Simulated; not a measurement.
## Single-point calculation of CH3OSi

The run: single-point calculation of CH3OSi, multiplicity 2. Method and program: UKS wB97M-V/def2-TZVPP.

The geometry comes from this level: PBE0-D4/def2-TZVP.

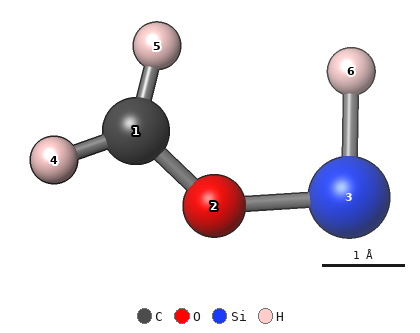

*The input geometry (ball-and-stick view, seen at an oblique angle; atoms are numbered from 1 in the order of the input).*

Bond lengths as drawn: C–H 1.08 Å, C–O 1.33 Å, H–Si 1.55 Å and O–Si 1.67 Å.

## The input
```yaml
crystal:
  periodic: [false, false, false]
  atoms:
    - {symbol: C, position_ang: [-0.030460, -0.385622, -0.835904]}
    - {symbol: O, position_ang: [-0.809338, 0.315891, -0.023295]}
    - {symbol: Si, position_ang: [-0.568342, 0.947944, 1.508897]}
    - {symbol: H, position_ang: [-0.448691, -0.671242, -1.791025]}
    - {symbol: H, position_ang: [0.974338, -0.638923, -0.515166]}
    - {symbol: H, position_ang: [0.882493, 0.431952, 1.656492]}
basis:
  gaussian: {orbitals: def2-TZVPP}
magnetization: {spin_polarized: true, initial_magnetization: 1}
hamiltonian: {xc: {name: wB97M-V}}
```

Machine: 2 threads of Arm Neoverse V1, 23 GiB of memory available, shared host.

Launched with:
```bash
dft run in.yaml --threads 2 --pin off --events-out ev --progress --plain --max-ram 4352MiB
```

## The program's output
```
Functional definition: wB97M-V
  name "wB97M-V"
  cite "Mardirossian & Head-Gordon, J. Chem. Phys. 144, 214110 (2016) doi:10.1063/1.4952647"
  cite "Becke, J. Chem. Phys. 107, 8554 (1997) doi:10.1063/1.475007"
  cite "Vydrov & Van Voorhis, J. Chem. Phys. 133, 244103 (2010) doi:10.1063/1.3521275"
  # Of w^i u^j: cxij and so on, Table III.
  parameter omega = 0.3/bohr
  parameter cx = 0.15
  parameter cx01 = 1.007
  parameter cx10 = 0.259
  parameter css00 = 0.443
  parameter css04 = -1.437
  parameter css10 = -4.535
  parameter css20 = -3.390
  parameter css43 = 4.278
  parameter cos00 = 1.000
  parameter cos10 = 1.358
  parameter cos20 = 2.924
  parameter cos21 = -8.812
  parameter cos60 = -1.390
  parameter cos61 = 9.142
  parameter b = 6.0
  parameter c = 0.01
  gx(w, u) = 1 - cx + cx01*u + cx10*w
  gss(w, u) = css00 + css04*u^4 + css10*w + css20*w^2 + css43*w^4*u^3
  gos(w, u) = cos00 + cos10*w + (cos20 + cos21*u)*w^2 + (cos60 + cos61*u)*w^6
  exchange = spin_sum(e_x_unif_sr(omega)*gx(b97_w, b97_u_x)) + cx*exact_x_sr(omega) + exact_x_lr(omega)
  correlation = spin_sum(e_c_pw_mod_same_spin*gss(b97_w, b97_u_same))
      + integral(e_c_pw_mod_opposite_spin*gos(b97_w_opposite, b97_u_opposite)) + vv10(b, c)
799 factors; their error is unknown
181 factors; integrals over basis functions are off by at most 1.3e-5 eV
mean field evaluation 1: about -11005.0655 eV, gradient 2.7e1 eV
mean field evaluation 2: about -11004.2128 eV, gradient 3.3e1 eV
mean field evaluation 4: about -11007.9324 eV, gradient 1.2e0 eV
mean field evaluation 8: about -11007.9491 eV, gradient 5.9e-2 eV
mean field evaluation 16: about -11007.9511 eV, gradient 3.1e-4 eV
mean field -11007.95113466 eV, -404.5347427416 hartree, gradient 4.9e-5 eV, S^2 0.754800; 0 other end points of the search recorded, 0 dependent functions left out
reference -11007.95117522 eV, -404.5347442321 hartree; 16, 15 occupied and 130, 131 virtual orbitals, 799 factors
Total energy: -11007.95117522 eV, -404.5347442321 hartree
```

## Results in brief

| quantity | value |
| --- | --- |
| outcome | converged |
| total energy | −11007.9512 eV |
| ⟨S²⟩ | 0.755 |
| SCF solution under orbital rotations | stable |
| wall time | 9 s (CPU time 17 s) |
| peak memory | 0.4 GiB |
